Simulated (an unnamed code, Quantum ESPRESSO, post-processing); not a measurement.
# honeycomb SnTe, 2 layers, AA stacking in an electric field, part 6 of 6

Aim: how honeycomb SnTe, 2 layers, AA stacking screens a field along its normal, and what the field does to its bands.

Quantum ESPRESSO 7.5; plane-wave DFT, vdW-DF-cx, GBRV ultrasoft pseudopotentials made under PBE; geometry and cross-check by the unnamed code with PAW datasets.

So far. Step 13 (Bands along a path: field -0.2 V/Å): Along this path the valence top lies between K and Γ and the conduction bottom at K. Step 14 (Density by pp.x): The density integrates to 40.000 electrons, as the 40 of the input ask.

## Step 17: Polarisability from the dipole between 0 and 0.1 V/A

This step gave:

* change of slope in the vacuum: 0.09994 eV/Å
* polarisability a cell: 10.74 Å³
* sheet polarisability 4πα/A: 9.033 Å

The change of the potential energy, second field less first by z:

```
z (Å)  change of the potential energy, second field less first (eV)
    0                                                        -0.375
    1                                                        -0.642
    2                                                        -0.542
    3                                                        -0.442
    4                                                        -0.342
    5                                                        -0.242
    6                                                        -0.146
    7                                                       -0.0626
    8                                                       -0.0225
    9                                                       -0.0164
   10                                                       -0.0193
   11                                                       -0.0139
   12                                                       0.00338
   13                                                        0.0177
   14                                                        0.0175
   15                                                        0.0165
   16                                                        0.0255
   17                                                        0.0738
   18                                                         0.160
   19                                                         0.256
   20                                                         0.356
   21                                                         0.456
   22                                                         0.556
   23                                                         0.591
```

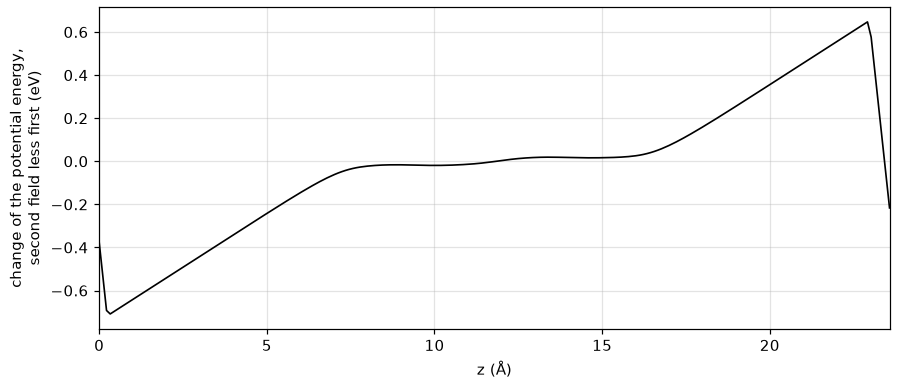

Change of the potential energy, second field less first, plotted against z.

## Step 18: Dipole against field

Table of dipole along the normal, dipole moment by applied field:

```
applied field (V/Å)  dipole along the normal, dipole moment (e·Å)
             -0.200                                       -0.0577
              0.000                                        0.0918
              0.100                                         0.166
              0.200                                         0.241
```

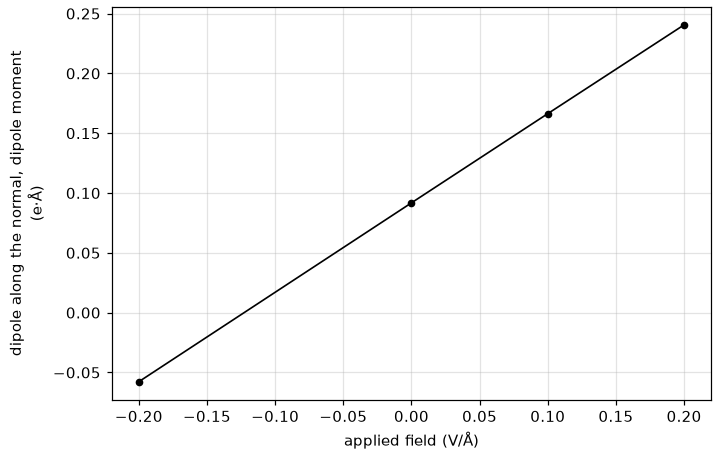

Dipole along the normal, dipole moment, plotted against applied field.

## Step 19: The same in the unnamed code: field 0.1 V/Å

A second code with its own PAW datasets, on the same atoms.

Level of this step: plane-wave DFT, PBE, unnamed-code PAW (unnamed code).

Contents of input.yaml:

```yaml
crystal:
  lattice:
    - [4.1541448486, 0.0, 0.0]
    - [-2.0770724243, 3.5975949699, 0.0]
    - [0.0, 0.0, 23.68]
  atoms:
    - { symbol: Te, position: [0.6666666667, 0.3333333333, 0.3632098962] }
    - { symbol: Sn, position: [0.3333333333, 0.6666666667, 0.4348053474] }
    - { symbol: Te, position: [0.6666666667, 0.3333333333, 0.5650003876] }
    - { symbol: Sn, position: [0.3333333333, 0.6666666667, 0.6369843688] }
kpoints:
  mp_grid: { grid: [6, 6, 1] }
hamiltonian:
  xc: pbe
scf:
  occupations: { method: fermi_dirac, width: 0.054 }
  convergence: { dr2_threshold: 1.0e-09 }
efield:
  axis: 3
  dipole_correction: true
  ramp_position: 0.97
  ramp_width: 0.04
  amplitude: 0.1
output:
  write_potential: true
  write_density: true
  volumetric_format: npy
```

On the command line:

```bash
dft run input.yaml --threads 4 --pin off --max-ram 8192MiB --backend cpu --events-out ev --progress --plain --runs-dir out
```

Numbers of over 12 decimals in the logs are rounded to 6 here.

The log of the run:

```text
[...]
Crystal: 4 atoms, lattice volume = 353.896 Å³
Basis set: ecut = 420 eV, 6805 PW (Γ)
Bands: 36, of which v1, the nominal top of the filled ones, is band 30 counted from 1 (29 counted from 0)
Symmetry: 6 space group operations
[...]
k-points: 7 of 36 (time reversal used)
[...]
SCF iter  12: F=-26009.023425 eV  HF=-26009.023425 eV  |F-HF|=8.77e-10  |Δ(HF+E_count)|=   1.30e-8  Δρ=3.33e-7  dr2=8.02e-10  ethr=1.67e-12  p=0.165 e·Å  D=8.46e-2 V/Å  ΔV_dip=-2.00 eV  dr2_dipole=1.57e-10  V_vac-E_F(+/−)=4.30/4.09 eV  ⟨swp⟩=7.9  Hψ=871  notcnv=0
SCF 1 converged in 12 iterations: F = -26009.023425 eV  dr2 = 8.02e-10
[...]
WARN: The output density's exchange-correlation potential varies sharply where the density is thin. Do not read a vacuum level from v_tot or v_xc, or from such a field of the output density. On a cell that repeats whose density bears no net charge and no dipole along the vacuum's axis use v_es (v_loc + v_h of the components); under efield.dipole_correction with no amplitude use v_es + v_field, which holds any externa [...]
SCF converged after 12 iterations
Free energy (F): -26009.023425 eV
[...]
Internal energy: -26009.023128 eV  (E = F + TS)
E sigma→0 (E₀):  -26009.023276 eV
Entropy (-TS):   -0.000297 eV (-0.074 meV/atom)
Fermi energy:    0.633520 eV
Dipole field:    D = 0.084582 V/Å  (p = 0.165421 e·Å, saw-weighted, corrected)
Work function:   not extracted (applied field tilts the vacuum); planar V_es + V_field profile in the machine report
[...]
--- Band table (eV; the first three rows and the last of 7) ---
  k-point 0: bands = [... 26 lower, -0.6856, -0.0626, -0.0626, 0.1651, 1.5388, 2.7829, 3.0808, 3.0808, ... 2 higher]
  k-point 1: bands = [... 26 lower, -1.0792, -1.0461, -0.4518, 0.2628, 1.7623, 2.5825, 3.1040, 3.3109, ... 2 higher]
  k-point 2: bands = [... 26 lower, -1.6701, -1.1834, -1.0373, -0.5642, 1.0922, 2.2031, 2.7530, 3.2746, ... 2 higher]
  k-point 6: bands = [... 26 lower, -2.7583, -1.9995, -1.6710, -0.8050, 0.9550, 2.2027, 2.6310, 3.3060, ... 2 higher]
```

Run time: 2.9 s. Hardware: 4 threads of Arm Neoverse V2, shared host; peak memory 0.63 GiB.

Read from the output:

- free energy: -26009.0234 eV
- energy at zero smearing: -26009.0233 eV
- Fermi energy: 0.6335 eV
- gap by band count: 0.6922 eV
- dipole along the normal: 0.1654 e·Å

At 0.1 V/Å the unnamed code's dipole is 0.1654 e Å against 0.1663 from pw.x, under another functional.

## Step 20: The same in the unnamed code: field -0.1 V/Å

input.yaml, as its differences from the input of step 19:

```diff
@@ -22,3 +22,3 @@
   ramp_width: 0.04
-  amplitude: 0.1
+  amplitude: -0.1
 output:
```

The log of the run:

```text
[...]
Crystal: 4 atoms, lattice volume = 353.896 Å³
Basis set: ecut = 420 eV, 6805 PW (Γ)
Bands: 36, of which v1, the nominal top of the filled ones, is band 30 counted from 1 (29 counted from 0)
Symmetry: 6 space group operations
[...]
k-points: 7 of 36 (time reversal used)
[...]
k-point 0: bands = [... 26 lower, -0.7635, -0.0669, -0.0669, 0.1364, 1.4559, 2.7604, 2.9981, 2.9981, ... 2 higher]
  k-point 1: bands = [... 26 lower, -1.1566, -1.1066, -0.4568, 0.2405, 1.6691, 2.5548, 3.0280, 3.2316, ... 2 higher]
  k-point 2: bands = [... 26 lower, -1.7469, -1.2627, -1.0430, -0.5730, 1.0181, 2.1831, 2.6697, 3.2042, ... 2 higher]
  k-point 6: bands = [... 26 lower, -2.8216, -2.0654, -1.6782, -0.8372, 0.8874, 2.1732, 2.5542, 3.2351, ... 2 higher]
[key lines of the parts left out:]
SCF converged after 13 iterations
Free energy (F): -26009.005190 eV
Fermi energy:    0.587806 eV
Dipole field:    D = 0.008607 V/Å  (p = 0.016834 e·Å, saw-weighted, corrected)
```

Run time: 3 s. Hardware: 4 threads; peak memory 0.62 GiB; 11 s of CPU time.

This step gave:

| Quantity | Value |
| --- | --- |
| free energy | -26009.0052 eV |
| energy at zero smearing | -26009.0050 eV |
| Fermi energy | 0.5878 eV |
| gap by band count | 0.6469 eV |
| dipole along the normal | 0.01683 e·Å |

## Step 21: Dipole against field, the unnamed code

The dipole along the normal, dipole moment by applied field:

```csv
applied field (V/Å),"dipole along the normal, dipole moment (e·Å)"
-0.1000,0.0168
0.0000,0.0912
0.1000,0.165
```

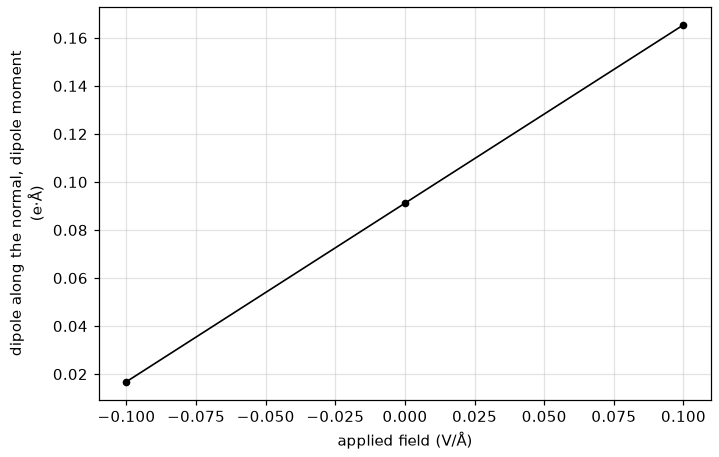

Dipole along the normal, dipole moment, plotted against applied field.

## Step 22: Ground state, with K_POINTS = [8, 8, 1], mixing_mode = TF, mixing_beta = 0.5 and electron_maxstep = 80

How much does a setting matter? One run is repeated with a change.

Level of this step: plane-wave DFT, vdW-DF-cx, GBRV ultrasoft pseudopotentials made under PBE (Quantum ESPRESSO 7.5). input_dft overrides the functional of the files.

Contents of f1.w0.in:

```
&control
  prefix = 'f1.w0'
  outdir = './out'
  pseudo_dir = './pseudo'
  calculation = 'scf'
  tprnfor = .true.
  tefield = .true.
  dipfield = .true.
/
&system
  ibrav = 0
  nat = 4
  ntyp = 2
  ecutwfc = 40
  ecutrho = 200
  input_dft = 'vdw-df-cx'
  occupations = 'smearing'
  smearing = 'fd'
  degauss = 0.004
  edir = 3
  emaxpos = 0.97
  eopreg = 0.04
  eamp = 0.00194469
/
&electrons
  conv_thr = 1e-09
  mixing_beta = 0.5
  electron_maxstep = 80
  mixing_mode = 'TF'
/
ATOMIC_SPECIES
  Te  127.6000  te_pbe_v1.uspp.F.UPF
  Sn  118.7100  sn_pbe_v1.4.uspp.F.UPF
CELL_PARAMETERS angstrom
  4.15414484861047 -0.00000000000000 0.00000000000000
  -2.07707242430523 3.59759496989693 -0.00000000000000
  0.00000000000000 -0.00000000000000 23.68000000000000
ATOMIC_POSITIONS crystal
  Te  0.666666666667 0.333333333333 0.363209896189
  Sn  0.333333333333 0.666666666667 0.434805347444
  Te  0.666666666667 0.333333333333 0.565000387581
  Sn  0.333333333333 0.666666666667 0.636984368787
K_POINTS automatic
  8 8 1 0 0 0
```

On the command line:

```bash
OMP_NUM_THREADS=1 mpirun -n 4 pw.x -nk 4 -in f1.w0.in > f1.w0.out
```

The log of the run:

```text
[banner, memory and clock lines left out]
Program PWSCF v.7.5 starts
[citation notice left out]

[...]
bravais-lattice index     =            0
     lattice parameter (alat)  =       7.8502  a.u.
     unit-cell volume          =    2388.2083 (a.u.)^3
     number of atoms/cell      =            4
     number of atomic types    =            2
     number of electrons       =        40.00
     number of Kohn-Sham states=           24
     kinetic-energy cutoff     =      40.0000  Ry
     charge density cutoff     =     200.0000  Ry
     scf convergence threshold =      1.0E-09
     mixing beta               =       0.5000
     number of iterations used =            8  TF        mixing
     Exchange-correlation= VDW-DF-CX
                           (   1   4  27   0   1   0   0)

[...]
PseudoPot. # 1 for Te read from file:
     ./pseudo/te_pbe_v1.uspp.F.UPF
     Pseudo is Ultrasoft + core correction, Zval =  6.0
     Generated by new atomic code, or converted to UPF format
     Using radial grid of  891 points,  5 beta functions with:
                l(1) =   0
                l(2) =   0
                l(3) =   1
                l(4) =   1
                l(5) =   2
     Q(r) pseudized with  6 coefficients,  rinner =    1.800   1.800   1.800
                                                       1.800   1.800

     PseudoPot. # 2 for Sn read from file:
     ./pseudo/sn_pbe_v1.4.uspp.F.UPF
     Pseudo is Ultrasoft + core correction, Zval = 14.0
     Generated by new atomic code, or converted to UPF format
     Using radial grid of  891 points,  6 beta functions with:
                l(1) =   0
                l(2) =   0
                l(3) =   1
                l(4) =   1
                l(5) =   2
                l(6) =   2
     Q(r) pseudized with  8 coefficients,  rinner =    1.350   1.350   1.350
                                                       1.350   1.350

     atomic species   valence    mass     pseudopotential
     Te                6.00   127.60000     Te( 1.00)
     Sn               14.00   118.71000     Sn( 1.00)

     No symmetry found

[...]
number of k points=    34  Fermi-Dirac smearing, width (Ry)=  0.0040
[...]
Dense  grid:   114255 G-vectors     FFT dimensions: (  36,  36, 216)

     Smooth grid:    81637 G-vectors     FFT dimensions: (  32,  32, 192)

     Initial potential from superposition of free atoms

     starting charge      37.9995, renormalised to      40.0000

     negative rho (up, down):  2.727E-04 0.000E+00

     %%%%%%%%%%%%%%%%%%%%%%%%%%%%%%%%%%%%%%%%%%%%%%%%%%%%%%%%%%%%%%%%%%%%%%%%
     %                                                                      %
     % You are using vdW-DF, which was implemented by the Thonhauser group. %
     % possible and the two reviews that describe the various versions:     %
     %                                                                      %
     %                                                                      %
     % If you are calculating stress with vdW-DF, please also cite:         %
     %                                                                      %
     %                                                                      %
     %%%%%%%%%%%%%%%%%%%%%%%%%%%%%%%%%%%%%%%%%%%%%%%%%%%%%%%%%%%%%%%%%%%%%%%%

     %%%%%%%%%%%%%%%%%%%%%%%%%%%%%%%%%%%%%%%%%%%%%%%%%%%%%%%%%%%%%%%%%%%%%%%%
     %                                                                      %
     %  vdW-DF NEWS:                                                        %
     %                                                                      %
     %  * vdW-DF3 is now available. DOI: 10.1021/acs.jctc.0c00471           %
     %    use with input_dft = 'vdW-DF3-opt1' or 'vdW-DF3-opt2'             %
     %                                                                      %
     %  * Unscreened and range-separated hybrid vdW-DF-cx functionals       %
     %    DOI: 10.1063/1.4986522 and 10.1088/1361-648X/ac2ad2               %
     %    use with input_dft = 'vdW-DF-cx0'    and 'vdW-DF-ahcx'            %
     %  * Unscreened and range-separated hybrid vdW-DF2-b86r functionals    %
     %    DOI: 10.1063/1.4986522 and DOI: 10.1103/PhysRevX.12.041003        %
     %    use with input_dft = 'vdW-DF2-br0' and 'vdW-DF2-ahbr'             %
     %                                                                      %
     %%%%%%%%%%%%%%%%%%%%%%%%%%%%%%%%%%%%%%%%%%%%%%%%%%%%%%%%%%%%%%%%%%%%%%%%

     Adding external electric field

     Computed dipole along edir(3) :
        Dipole                2.0280 Ry au,          5.1548 Debye
        Dipole field          0.0107 Ry au,

        E field amplitude [Ha a.u.]:  1.9447E-03
        Potential amp.       -0.7498 Ry
        Total length         42.9588 bohr

     Starting wfcs are   26 randomized atomic wfcs

     Self-consistent Calculation

     iteration #  1     ecut=    40.00 Ry     beta= 0.50
     Davidson diagonalization with overlap
     ethr =  1.00E-02,  avg # of iterations =  4.3

     negative rho (up, down):  5.606E-02 0.000E+00

     Adding external electric field

     Computed dipole along edir(3) :
        Dipole                2.0206 Ry au,          5.1358 Debye
        Dipole field          0.0106 Ry au,

        E field amplitude [Ha a.u.]:  1.9447E-03
        Potential amp.       -0.7464 Ry
        Total length         42.9588 bohr

     total energy              =    -371.01487398 Ry
     estimated scf accuracy    <      52.38180434 Ry

     iteration #  2     ecut=    40.00 Ry     beta= 0.50
[...]
negative rho (up, down):  1.001E-01 0.000E+00

[...]
Dipole                1.8580 Ry au,          4.7226 Debye
[...]
E field amplitude [Ha a.u.]:  1.9447E-03
[...]
total energy              =    -370.92657004 Ry
     estimated scf accuracy    <      13.09559276 Ry

     iteration #  3     ecut=    40.00 Ry     beta= 0.50
[...]
negative rho (up, down):  1.089E-01 0.000E+00

[...]
Dipole                1.6544 Ry au,          4.2052 Debye
[...]
E field amplitude [Ha a.u.]:  1.9447E-03
[...]
total energy              =    -371.04062459 Ry
     estimated scf accuracy    <       2.08691444 Ry

     iteration #  4     ecut=    40.00 Ry     beta= 0.50
[...]
negative rho (up, down):  9.998E-02 0.000E+00

[...]
Dipole                1.5010 Ry au,          3.8151 Debye
[...]
E field amplitude [Ha a.u.]:  1.9447E-03
[...]
total energy              =    -371.07689905 Ry
     estimated scf accuracy    <       0.33608884 Ry

     iteration #  5     ecut=    40.00 Ry     beta= 0.50
[...]
negative rho (up, down):  8.721E-02 0.000E+00

[...]
Dipole                1.3291 Ry au,          3.3783 Debye
[...]
E field amplitude [Ha a.u.]:  1.9447E-03
[...]
total energy              =    -371.06683593 Ry
     estimated scf accuracy    <       0.10570089 Ry

     iteration #  6     ecut=    40.00 Ry     beta= 0.50
[...]
negative rho (up, down):  8.253E-02 0.000E+00

[...]
Dipole                1.2314 Ry au,          3.1300 Debye
[...]
E field amplitude [Ha a.u.]:  1.9447E-03
[...]
total energy              =    -371.07463919 Ry
     estimated scf accuracy    <       0.04705187 Ry

[...]
iteration # 49     ecut=    40.00 Ry     beta= 0.50
[...]
negative rho (up, down):  5.214E-05 0.000E+00

[...]
Dipole                0.3123 Ry au,          0.7937 Debye
[...]
E field amplitude [Ha a.u.]:  1.9447E-03
[...]
total energy              =    -371.06146332 Ry
     estimated scf accuracy    <          6.4E-09 Ry

     iteration # 50     ecut=    40.00 Ry     beta= 0.50
[...]
negative rho (up, down):  4.972E-05 0.000E+00

[...]
Dipole                0.3124 Ry au,          0.7942 Debye
[...]
E field amplitude [Ha a.u.]:  1.9447E-03
[...]
total energy              =    -371.06146331 Ry
     estimated scf accuracy    <          3.7E-09 Ry

     iteration # 51     ecut=    40.00 Ry     beta= 0.50
[...]
negative rho (up, down):  5.351E-05 0.000E+00

[...]
Dipole                0.3126 Ry au,          0.7945 Debye
[...]
E field amplitude [Ha a.u.]:  1.9447E-03
[...]
total energy              =    -371.06146330 Ry
     estimated scf accuracy    <          1.7E-09 Ry

     iteration # 52     ecut=    40.00 Ry     beta= 0.50
[...]
negative rho (up, down):  5.497E-05 0.000E+00

[...]
Dipole                0.3125 Ry au,          0.7944 Debye
[...]
E field amplitude [Ha a.u.]:  1.9447E-03
[...]
End of self-consistent calculation

          k = 0.0000 0.0000 0.0000 ( 10141 PWs)   bands (ev):

   -21.8555 -21.8555 -21.8006 -21.8006 -21.7876 -21.3117 -21.3117 -21.2621
   -21.2621 -21.2513 -12.5169 -11.8928  -7.1820  -6.1542  -2.0397  -1.3079
    -1.3079  -0.6954  -0.6954  -0.4793   0.8813   2.1433   2.4213   2.4213

          k = 0.0000 0.1443 0.0000 ( 10151 PWs)   bands (ev):

   -21.8564 -21.8527 -21.8025 -21.8010 -21.7860 -21.3126 -21.3089 -21.2640
   -21.2625 -21.2497 -12.3868 -11.7629  -7.1150  -6.1774  -2.4493  -1.8585
    -1.6226  -1.5521  -0.9362  -0.2995   1.2684   2.0278   2.4272   2.5925

[...]
the Fermi energy is     0.0572 ev

!    total energy              =    -371.06146352 Ry
     estimated scf accuracy    <          8.3E-10 Ry
     smearing contrib. (-TS)   =      -0.00001751 Ry
     internal energy E=F+TS    =    -371.06144601 Ry

     The total energy is F=E-TS. E is the sum of the following terms:
     one-electron contribution =   -1260.50237235 Ry
     hartree contribution      =     642.29849437 Ry
     xc contribution           =    -114.19128090 Ry
     ewald contribution        =     361.33441447 Ry
     electric field correction =      -0.00070160 Ry

     convergence has been achieved in  52 iterations

     negative rho (up, down):  5.497E-05 0.000E+00

     Forces acting on atoms (cartesian axes, Ry/au):

     atom    1 type  1   force =     0.00000000   -0.00000005    0.00397443
     atom    2 type  2   force =     0.00000005   -0.00000011   -0.00276801
     atom    3 type  1   force =     0.00000001   -0.00000006    0.00075363
     atom    4 type  2   force =    -0.00000007    0.00000022   -0.00196004

     Total force =     0.005279     Total SCF correction =     0.000047

[...]
```

Beside the run it was changed from:

```
                     quantity   this run  unchanged run  difference
dipole along the normal (e·Å)     0.1654         0.1663     -9.4e-4
             free energy (eV)  -5048.548      -5048.535      -0.013
               SCF iterations         52             15
```

The free energy moves by -3.3 meV an atom.

This run starts from superposed atoms, the unchanged one from a saved density, so their iteration counts don't compare.

The physical values in this table move by up to 0.56 %.

## Step 23: By hand

α = Δp/E = (0.16633 − (0.09177)) e Å / 0.1 V/Å = 0.7455 e Å²/V; times e/(4πε₀) = 14.40 V Å this is 10.736 Å³. With A = 14.945 Å², 4πα/A = 9.027 Å.

## Step 24: Summary of results

```yaml
polarisability_along_the_normal_a_cell: 10.7 Å³
sheet_polarisability_4pi_alpha_a: 9.03 Å
dipole_without_a_field: 0.0918 e·Å
kohn_sham_ionisation_potential_upper_face: 4.09 eV
gap_along_the_path_at_0_v_a: 0.57 eV
gap_along_the_path_at_0p2_v_a: 0.61 eV
gap_along_the_path_at_minus_0p2_v_a: 0.53 eV
```

What this shows: The sheet answers a field with a polarisability of 10.7 Å³ a cell, or 4πα/A = 9.03 Å (vdW-DF-cx, GBRV ultrasoft (made under PBE)). In pw.x the dipole follows the field linearly over the range tried. A perfect conductor 9.03 Å thick would screen alike; the outer atoms lie 6.48 Å apart. At 0.1 V/Å the sheet takes 0.903 eV off the potential drop. At 0.2 V/Å the gap along the path goes from 0.57 to 0.61 eV. Quantum ESPRESSO and the unnamed code give 10.74 and 10.70 Å³ for the polarisability (pw.x from 0 and 0.1 V/Å, the unnamed code from ±0.1 V/Å, under PBE), which agree. The ions stay at their zero-field places, so this is the electrons' response alone. Semilocal gaps are too small, and in strong fields empty levels can belong to the vacuum. Spin-orbit coupling is left out; depending on the atoms that carry the levels of interest, it can split and shift them by tens to hundreds of meV.

[Logs are printed without paths, hosts, clocks, repeated set-up lines and the standing remarks that a program may print on its own settings, such as how far it seeks lower states.]

[Hosts, paths, dates, database ids (printed as entryN), source tags and the programs' standing remarks are cut or masked in the printed files.]

[Maps of the electrostatic potential energy from the unnamed code leave out the sawtooth potential of an applied field or a dipole correction, so their vacuum need not be flat; planar profiles and work functions include it.]
